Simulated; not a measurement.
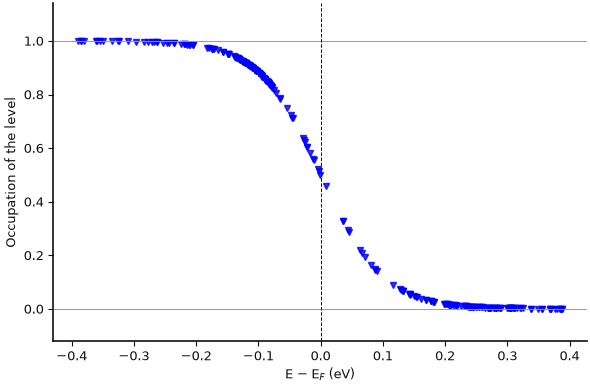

Occupations of the one-electron levels of the k mesh against their energy, from a run on NdTl, space group Pm-3m (No. 221), 2 atoms in the cell, with the program.

Which smearing scheme was used (Fermi-Dirac, Gaussian, Methfessel-Paxton or cold), and about what width?

Answer. Fermi-Dirac smearing with a width of 0.05 eV. The occupations stay between 0 and 1 and have long exponential tails; the slope at the Fermi level is 1/(4 × width).

Run time: a run of the calculation behind this (2 atoms in its input) needed 19 s (wall time) on one thread of Arm Neoverse V1. The host was shared, so the time is rough. The program was a development build.
